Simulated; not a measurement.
# AlC2 (doublet): the correlation ladder at distance C1–Al2 = 2.996 Å, cc-pVDZ

How much of the correlation energy of AlC2 (doublet) does each wave-function method recover here?

The runs use an electronic-structure code, Gaussian basis; cc-pVDZ, core rule «outside noble gas», up to 7 orbitals frozen.

To be run: UHF; CCSD(T) on ROHF; CCSD(T) on UHF; BCCD(T) on ROHF; CISD; CCSDT(Q) on ROHF; CCSDT(Q) on UHF; CASSCF and MRCISD+Q, 3 electrons in 3 orbitals; CASSCF and NEVPT2, 3 electrons in 3 orbitals; CASSCF and MRCISD+Q, 9 electrons in 9 orbitals; CASSCF and NEVPT4(SD), 9 electrons in 9 orbitals; CASSCF and NEVPT2, 9 electrons in 9 orbitals.

47 further runs of the same task are left out: 18 for a known fault of the program, 1 for a mislabelled method, 20 that didn't finish, 8 set aside as unsound or not needed.

## Step 1: The geometry

The geometry derives from a PBE0/def2-TZVP stationary point (not a proven minimum). One bond is set to the value named and the two fragments are kept rigid.

3 atoms, charge 0, spin multiplicity 2.

Atoms are counted from 1 here; the program's logs count them from 0.

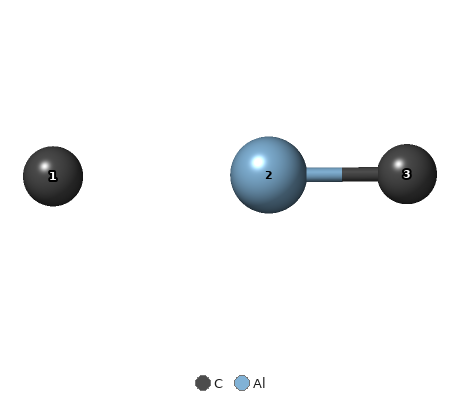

The structure; carbon dark grey, aluminium light blue; atoms are numbered from 1 in the order of the file.

In the tables R marks a restricted open-shell determinant and U an unrestricted one; 'pair' is the active space of 3 electrons in 3 orbitals; 'frontier' is the active space of 9 electrons in 9 orbitals; energies count from the table's Hartree-Fock row.

## Step 2: UHF

in.yaml

```yaml
crystal:
  periodic: [false, false, false]
  atoms:
    - {symbol: C, position_ang: [0.000000, 0.000000, 2.637350]}
    - {symbol: Al, position_ang: [0.000000, 0.000000, -0.358650]}
    - {symbol: C, position_ang: [0.000000, 0.000000, -2.278700]}
basis:
  gaussian: {orbitals: cc-pVDZ}
magnetization: {spin_polarized: true, initial_magnetization: 1}
hamiltonian: {xc: hf}
output: {orbitals: {seedname: orbitals}}
```

On the command line:

```console
dft run in.yaml --threads 1 --pin off --events-out ev --progress --plain --max-ram 2393MiB
```

Standard output:

```text
Functional definition: HF
  name "HF"
  cite "Fock, Z. Phys. 61, 126 (1930) doi:10.1007/BF01340294"
  parent pbe
  exchange = exact_x
  correlation = 0
448 factors; integrals over basis functions are off by at most 6.1e-4 eV
mean field evaluation 1: about -8601.7850 eV, gradient 4.6e1 eV
mean field evaluation 2: about -8601.7876 eV, gradient 4.6e1 eV
mean field evaluation 4: about -8539.8140 eV, gradient 8.5e1 eV
mean field evaluation 8: about -8625.7201 eV, gradient 9.6e0 eV
mean field evaluation 16: about -8635.2096 eV, gradient 3.5e-4 eV
mean field evaluation 32: about -8635.2096 eV, gradient 5.8e-6 eV
mean field evaluation 64: about -8634.8657 eV, gradient 3.2e-1 eV
mean field evaluation 96: about -8632.1858 eV, gradient 2.7e0 eV
mean field evaluation 128: about -8634.1398 eV, gradient 2.0e0 eV
mean field evaluation 160: about -8633.4819 eV, gradient 3.8e-1 eV
mean field evaluation 192: about -8634.3361 eV, gradient 5.1e-1 eV
mean field evaluation 224: about -8634.3278 eV, gradient 4.4e-4 eV
mean field evaluation 256: about -8631.7415 eV, gradient 9.3e0 eV
mean field evaluation 288: about -8631.1757 eV, gradient 4.9e-1 eV
mean field evaluation 320: about -8632.7028 eV, gradient 2.7e0 eV
mean field -8635.20963138 eV, -317.3381007978 hartree, gradient 1.4e-5 eV, S^2 2.766808; 13 other end points of the search recorded, 0 dependent functions left out
reference -8635.20963138 eV, -317.3381007978 hartree; 13, 12 occupied and 33, 34 virtual orbitals, 448 factors
Total energy: -8635.20963138 eV, -317.3381007978 hartree
```

It took 1.9 s on 1 thread of AMD EPYC 9R45, shared host.

From the report: ⟨S²⟩ of the determinant 2.767 (pure doublet: 0.75). The determinant is far from a pure spin state, so its energy mixes those of several spin states (harmless only where they are near-degenerate, as at dissociation).

## Step 3: CCSD(T) on ROHF

Edit in.yaml of step 2 so:

```diff
@@ -8,4 +8,3 @@
   gaussian: {orbitals: cc-pVDZ}
-magnetization: {spin_polarized: true, initial_magnetization: 1}
-hamiltonian: {xc: hf}
-output: {orbitals: {seedname: orbitals}}
+magnetization: {spin_polarized: false, initial_magnetization: 1}
+correlation: {method: ccsd_t, electrons: outside_noble_gas}
```

The command is unchanged.

Standard output, cut to the lines that bear on the results:

```text
Functional definition: HF
  name "HF"
  cite "Fock, Z. Phys. 61, 126 (1930) doi:10.1007/BF01340294"
  parent pbe
[...]
448 factors; integrals over basis functions are off by at most 6.1e-4 eV
[...]
mean field -8630.60115668 eV, -317.1687424764 hartree, gradient 1.1e-8 eV, S^2 0.750000; 29 other end points of the search recorded, 0 dependent functions left out
[...]
determinant -8630.60115668 eV, -317.1687424764 hartree, with singles and doubles -8637.60460943 eV, -317.4261146179 hartree
determinant -8630.59031367 eV, -317.1683440030 hartree, with singles and doubles -8637.59375438 eV, -317.4257157020 hartree
determinant -8630.55471897 eV, -317.1670359219 hartree, with singles and doubles -8638.86471445 eV, -317.4724226231 hartree
determinant -8630.53321847 eV, -317.1662457933 hartree, with singles and doubles -8638.83411088 eV, -317.4712979628 hartree
[...]
determinant -8627.68792360 eV, -317.0616831355 hartree, with singles and doubles -8637.07621282 eV, -317.4066964007 hartree
determinant -8630.55471897 eV, -317.1670359219 hartree, with singles and doubles -8638.95650783 eV, -317.4757959678 hartree
determinant -8630.53321847 eV, -317.1662457933 hartree, with singles and doubles -8638.92522392 eV, -317.4746463051 hartree
[...]
unrestricted determinant -8635.20963138 eV, -317.3381007978 hartree, S^2 2.7668
7 core orbitals not correlated: weight in the atoms' cores, before any rotation towards them, 1.000 or more for the frozen orbitals, at most 0.000 for the correlated occupied ones
reference -8630.55471897 eV, -317.1670359219 hartree; 6, 5 occupied and 33, 34 virtual orbitals, 448 factors
second order -6.59985531 eV of doubles, -0.07362087 eV of singles
cycle   1  -8.40179123 eV  change   -2.4e-6 eV  update   7.1e-6
perturbative correction -0.61133442 eV, -0.0224661257 hartree
WARN: in the space of 8 natural orbitals, full CI finds another state of this spin 1.007 eV below this run's state, or below the method's energy where it doesn't find this run's state
Total energy: -8639.56784462 eV, -317.4982621804 hartree
```

Wall time 11 s (1 thread of AMD EPYC 9R45, shared host).

From the report: correlation -9.0131 eV; T1 0.088; largest double amplitude 0.27. The report marks this result as in doubt.

## Step 4: CCSD(T) on UHF

Edit in.yaml of step 3 so:

```diff
@@ -8,3 +8,3 @@
   gaussian: {orbitals: cc-pVDZ}
-magnetization: {spin_polarized: false, initial_magnetization: 1}
+magnetization: {spin_polarized: true, initial_magnetization: 1}
 correlation: {method: ccsd_t, electrons: outside_noble_gas}
```

The command is unchanged.

Standard output, cut to the lines that bear on the results:

```text
Functional definition: HF
  name "HF"
  cite "Fock, Z. Phys. 61, 126 (1930) doi:10.1007/BF01340294"
  parent pbe
[...]
448 factors; integrals over basis functions are off by at most 6.1e-4 eV
[...]
mean field -8635.20963138 eV, -317.3381007978 hartree, gradient 2.2e-6 eV, S^2 2.766808; 52 other end points of the search recorded, 0 dependent functions left out
determinant -8635.20963138 eV, -317.3381007978 hartree, with singles and doubles -8640.99873627 eV, -317.5508464786 hartree
determinant -8634.80415437 eV, -317.3231997926 hartree, with singles and doubles -8640.74583517 eV, -317.5415525344 hartree
determinant -8634.36883311 eV, -317.3072020315 hartree, with singles and doubles -8640.26090053 eV, -317.5237315153 hartree
determinant -8634.32780627 eV, -317.3056943230 hartree, with singles and doubles -8640.34914380 eV, -317.5269743958 hartree
[...]
determinant -8631.71747664 eV, -317.2097664781 hartree, with singles and doubles -8638.03810347 eV, -317.4420452298 hartree
determinant -8635.20963138 eV, -317.3381007978 hartree, with singles and doubles -8641.00593618 eV, -317.5511110705 hartree
determinant -8634.80415437 eV, -317.3231997926 hartree, with singles and doubles -8640.75337709 eV, -317.5418296950 hartree
7 core orbitals not correlated: weight in the atoms' cores, before any rotation towards them, 1.000 or more for the frozen orbitals, at most 0.000 for the correlated occupied ones
reference -8635.20963138 eV, -317.3381007978 hartree; 6, 5 occupied and 33, 34 virtual orbitals, 448 factors
second order -4.38389329 eV of doubles, -0.00000000 eV of singles
cycle   1  -5.79630732 eV  change   -2.5e-6 eV  update   5.4e-6
perturbative correction -0.18129400 eV, -0.0066624315 hartree
WARN: the results are in doubt because among natural orbitals the method converges to other amplitudes
Total energy: -8641.18723269 eV, -317.5577735943 hartree
In doubt: among natural orbitals the method converges to other amplitudes
```

Run time: 14 s. Hardware: 1 thread of AMD EPYC 9R45, shared host.

From the report: ⟨S²⟩ of the determinant 2.767 (pure doublet: 0.75); correlation -5.9776 eV; T1 0.036; largest double amplitude 0.08. The determinant is far from a pure spin state, so its energy mixes those of several spin states (harmless only where they are near-degenerate, as at dissociation). Mind the lines of doubt at the end of the log.

## Step 5: BCCD(T) on ROHF

Edit in.yaml of step 4 so:

```diff
@@ -8,3 +8,3 @@
   gaussian: {orbitals: cc-pVDZ}
-magnetization: {spin_polarized: true, initial_magnetization: 1}
-correlation: {method: ccsd_t, electrons: outside_noble_gas}
+magnetization: {spin_polarized: false, initial_magnetization: 1}
+correlation: {method: bccd_t, electrons: outside_noble_gas}
```

The command is unchanged.

Standard output, cut to the lines that bear on the results:

```text
Functional definition: HF
  name "HF"
  cite "Fock, Z. Phys. 61, 126 (1930) doi:10.1007/BF01340294"
  parent pbe
[...]
448 factors; integrals over basis functions are off by at most 6.1e-4 eV
[...]
mean field -8630.60115668 eV, -317.1687424764 hartree, gradient 1.1e-8 eV, S^2 0.750000; 29 other end points of the search recorded, 0 dependent functions left out
[...]
determinant -8630.60115668 eV, -317.1687424764 hartree, with singles and doubles -8637.60460943 eV, -317.4261146179 hartree
determinant -8630.59031367 eV, -317.1683440030 hartree, with singles and doubles -8637.59375438 eV, -317.4257157020 hartree
determinant -8630.55471897 eV, -317.1670359219 hartree, with singles and doubles -8638.86471445 eV, -317.4724226231 hartree
determinant -8630.53321847 eV, -317.1662457933 hartree, with singles and doubles -8638.83411088 eV, -317.4712979628 hartree
[...]
determinant -8630.55471897 eV, -317.1670359219 hartree, with singles and doubles -8638.95650783 eV, -317.4757959678 hartree
determinant -8630.53321847 eV, -317.1662457933 hartree, with singles and doubles -8638.92522392 eV, -317.4746463051 hartree
[...]
unrestricted determinant -8635.20963138 eV, -317.3381007978 hartree, S^2 2.7668
7 core orbitals not correlated: weight in the atoms' cores, before any rotation towards them, 1.000 or more for the frozen orbitals, at most 0.000 for the correlated occupied ones
reference -8630.55471897 eV, -317.1670359219 hartree; 6, 5 occupied and 33, 34 virtual orbitals, 448 factors
second order -6.59985531 eV of doubles, -0.07362087 eV of singles
cycle   1  -8.35199319 eV  change    5.0e-2 eV  update   8.0e-2
[...]
cycle  28  -8.57939820 eV  change    1.0e-6 eV  update   4.5e-6
perturbative correction -0.36927328 eV, -0.0135705427 hartree
WARN: in the space of 8 natural orbitals, full CI finds another state of this spin 1.031 eV below this run's state, or below the method's energy where it doesn't find this run's state
Total energy: -8639.50339045 eV, -317.4958935331 hartree
```

Wall time 11 s (1 thread of AMD EPYC 9R45, shared host).

From the report: correlation -8.9487 eV; largest double amplitude 0.10. The report marks this result as in doubt.

## Step 6: CISD

Edit in.yaml of step 5 so:

```diff
@@ -9,2 +9,2 @@
 magnetization: {spin_polarized: false, initial_magnetization: 1}
-correlation: {method: bccd_t, electrons: outside_noble_gas}
+correlation: {active_space: {ras: {orbitals: [5, 1, 33], electrons: 11, max_holes: 2, max_particles: 2}, fixed_orbitals: true}}
```

Launched as before.

Standard output, cut to the lines that bear on the results:

```text
Functional definition: HF
  name "HF"
  cite "Fock, Z. Phys. 61, 126 (1930) doi:10.1007/BF01340294"
  parent pbe
[...]
448 factors; integrals over basis functions are off by at most 6.1e-4 eV
[...]
mean field -8630.60115668 eV, -317.1687424764 hartree, gradient 1.1e-8 eV, S^2 0.750000; 22 other end points of the search recorded, 0 dependent functions left out
reference -8630.60115668 eV, -317.1687424764 hartree; 13, 12 occupied and 33, 34 virtual orbitals, 448 factors
state -8636.74529550 eV, -317.3945354135 hartree
Total energy: -8636.74529550 eV, -317.3945354135 hartree
```

Run time: 3.9 s. Hardware: 1 thread of AMD EPYC 9R45, shared host.

From the report: 19,820 determinants.

## Step 7: CCSDT(Q) on ROHF

Edit in.yaml of step 6 so:

```diff
@@ -9,2 +9,2 @@
 magnetization: {spin_polarized: false, initial_magnetization: 1}
-correlation: {active_space: {ras: {orbitals: [5, 1, 33], electrons: 11, max_holes: 2, max_particles: 2}, fixed_orbitals: true}}
+correlation: {method: ccsdt_q, electrons: outside_noble_gas}
```

The command is unchanged.

Standard output:

```text
Functional definition: HF
  name "HF"
  cite "Fock, Z. Phys. 61, 126 (1930) doi:10.1007/BF01340294"
  parent pbe
  exchange = exact_x
  correlation = 0
835 factors; integrals over basis functions are off by at most 2.4e-7 eV
mean field evaluation 1: about -8601.2229 eV, gradient 5.7e1 eV
mean field evaluation 2: about -8601.2257 eV, gradient 5.7e1 eV
mean field evaluation 4: about -8528.0156 eV, gradient 1.1e2 eV
mean field evaluation 8: about -8623.9247 eV, gradient 7.7e0 eV
mean field evaluation 16: about -8630.2061 eV, gradient 1.0e-1 eV
mean field evaluation 32: about -8630.6012 eV, gradient 1.7e-4 eV
mean field evaluation 64: about -8629.7044 eV, gradient 3.7e-6 eV
mean field evaluation 96: about -8629.7042 eV, gradient 1.1e-1 eV
mean field evaluation 128: about -8630.2062 eV, gradient 6.5e-6 eV
mean field evaluation 160: about -8630.3710 eV, gradient 3.2e0 eV
mean field evaluation 192: about -8630.1215 eV, gradient 2.7e0 eV
mean field evaluation 224: about -8630.2062 eV, gradient 2.0e-3 eV
mean field evaluation 256: about -8630.5424 eV, gradient 1.9e0 eV
mean field evaluation 288: about -8630.5904 eV, gradient 2.1e-6 eV
mean field evaluation 320: about -8628.3461 eV, gradient 6.8e0 eV
mean field evaluation 352: about -8624.8072 eV, gradient 2.4e-3 eV
mean field evaluation 384: about -8630.4283 eV, gradient 3.5e0 eV
mean field evaluation 416: about -8625.8865 eV, gradient 1.3e0 eV
mean field evaluation 448: about -8626.6084 eV, gradient 1.9e0 eV
mean field evaluation 480: about -8625.0857 eV, gradient 4.3e0 eV
mean field evaluation 512: about -8629.5191 eV, gradient 4.2e0 eV
mean field evaluation 544: about -8629.5219 eV, gradient 5.5e-2 eV
mean field evaluation 576: about -8630.2062 eV, gradient 9.5e-3 eV
mean field evaluation 608: about -8627.7117 eV, gradient 2.4e1 eV
mean field evaluation 640: about -8629.6760 eV, gradient 3.5e-1 eV
mean field evaluation 672: about -8629.7044 eV, gradient 2.0e-2 eV
mean field evaluation 704: about -8630.5904 eV, gradient 9.3e-4 eV
mean field evaluation 736: about -8630.6012 eV, gradient 1.1e-2 eV
mean field evaluation 768: about -8626.1616 eV, gradient 1.1e1 eV
mean field evaluation 800: about -8625.7229 eV, gradient 1.3e1 eV
mean field evaluation 832: about -8626.6491 eV, gradient 2.2e1 eV
mean field evaluation 864: about -8626.2843 eV, gradient 9.5e0 eV
mean field evaluation 896: about -8624.8072 eV, gradient 3.9e-3 eV
mean field evaluation 928: about -8629.3107 eV, gradient 4.7e0 eV
mean field evaluation 960: about -8629.4819 eV, gradient 2.0e0 eV
mean field evaluation 992: about -8629.5219 eV, gradient 6.0e-4 eV
mean field evaluation 1024: about -8626.6797 eV, gradient 4.8e0 eV
mean field evaluation 1056: about -8630.5548 eV, gradient 1.6e-3 eV
mean field evaluation 1088: about -8630.5122 eV, gradient 2.2e0 eV
mean field evaluation 1120: about -8630.1781 eV, gradient 1.8e-1 eV
mean field evaluation 1152: about -8630.5326 eV, gradient 1.7e-1 eV
mean field evaluation 1184: about -8630.2062 eV, gradient 8.2e-4 eV
mean field evaluation 1216: about -8626.3861 eV, gradient 6.3e-2 eV
mean field evaluation 1248: about -8629.6705 eV, gradient 5.3e-1 eV
mean field evaluation 1280: about -8626.3330 eV, gradient 1.4e-1 eV
mean field evaluation 1312: about -8626.4579 eV, gradient 3.9e-2 eV
mean field evaluation 1344: about -8630.6008 eV, gradient 1.8e-1 eV
mean field evaluation 1376: about -8630.5904 eV, gradient 5.0e-3 eV
mean field evaluation 1408: about -8630.1025 eV, gradient 4.4e0 eV
mean field evaluation 1440: about -8629.5219 eV, gradient 7.1e-3 eV
mean field evaluation 1472: about -8629.5927 eV, gradient 1.8e0 eV
mean field evaluation 1504: about -8629.4417 eV, gradient 1.3e1 eV
mean field evaluation 1536: about -8629.6936 eV, gradient 6.0e-1 eV
mean field evaluation 1568: about -8625.5417 eV, gradient 1.1e1 eV
mean field evaluation 1600: about -8630.0747 eV, gradient 7.3e0 eV
mean field evaluation 1632: about -8622.8195 eV, gradient 1.3e1 eV
mean field evaluation 1664: about -8629.0944 eV, gradient 1.3e0 eV
mean field evaluation 1696: about -8630.5186 eV, gradient 1.5e0 eV
mean field evaluation 1728: about -8629.6487 eV, gradient 1.7e0 eV
mean field evaluation 1760: about -8629.4459 eV, gradient 9.6e-1 eV
mean field evaluation 1792: about -8627.6866 eV, gradient 1.8e-1 eV
mean field evaluation 1824: about -8625.1691 eV, gradient 7.9e0 eV
mean field evaluation 1856: about -8630.2062 eV, gradient 1.5e-2 eV
mean field evaluation 1888: about -8630.5883 eV, gradient 2.9e-2 eV
mean field -8630.60120108 eV, -317.1687441081 hartree, gradient 2.3e-6 eV, S^2 0.750000; 28 other end points of the search recorded, 0 dependent functions left out
[... 10 lines left out ...]
determinant -8630.60120108 eV, -317.1687441081 hartree, with singles and doubles -8637.60468628 eV, -317.4261174422 hartree
determinant -8630.59035781 eV, -317.1683456253 hartree, with singles and doubles -8637.59382869 eV, -317.4257184329 hartree
determinant -8630.55475555 eV, -317.1670372662 hartree, with singles and doubles -8638.86477890 eV, -317.4724249916 hartree
determinant -8630.53325514 eV, -317.1662471410 hartree, with singles and doubles -8638.83417589 eV, -317.4713003519 hartree
determinant -8630.20621501 eV, -317.1542286376 hartree, with singles and doubles -8637.57691487 eV, -317.4250968616 hartree
determinant -8630.17916966 eV, -317.1532347394 hartree, with singles and doubles -8637.49503262 eV, -317.4220877446 hartree
determinant -8629.70443248 eV, -317.1357884700 hartree, with singles and doubles -8637.66520821 eV, -317.4283415821 hartree
determinant -8629.67898232 eV, -317.1348531939 hartree, with singles and doubles -8637.58111955 eV, -317.4252513808 hartree
determinant -8629.59182985 eV, -317.1316503995 hartree, with singles and doubles -8637.81574600 eV, -317.4338737438 hartree
determinant -8629.52188071 eV, -317.1290798162 hartree, with singles and doubles -8636.58435914 eV, -317.3886211112 hartree
determinant -8629.51303917 eV, -317.1287548954 hartree, with singles and doubles -8637.00095546 eV, -317.4039307435 hartree
determinant -8628.13255510 eV, -317.0780230418 hartree, with singles and doubles -8637.98268247 eV, -317.4400085458 hartree
determinant -8627.68796005 eV, -317.0616844748 hartree, with singles and doubles -8637.07627439 eV, -317.4066986633 hartree
determinant -8630.55475555 eV, -317.1670372662 hartree, with singles and doubles -8638.95657084 eV, -317.4757982832 hartree
determinant -8630.53325514 eV, -317.1662471410 hartree, with singles and doubles -8638.92528759 eV, -317.4746486449 hartree
[... 1 line left out ...]
unrestricted determinant -8635.20967918 eV, -317.3381025545 hartree, S^2 2.7668
7 core orbitals not correlated: weight in the atoms' cores, before any rotation towards them, 1.000 or more for the frozen orbitals, at most 0.000 for the correlated occupied ones
[... 1 line left out ...]
second order -6.59990496 eV of doubles, -0.07362112 eV of singles
[... 331 lines left out ...]
the amplitudes didn't converge, or were refused; trying again from the screening CCSD amplitudes
[... 329 lines left out ...]
Error: not converged in 300 cycles: update norm 1.048e-5, energy change 4.763e-7 eV, smallest ratio of the change in the update to the step in singles and doubles: 3.1e-2
```

Wall time 4.9 min (1 thread of AMD EPYC 9R45, shared host); peak memory 0.69 GiB.

The run did not converge; it gives no energy for the table.

(Continued in part 2 of 2.)
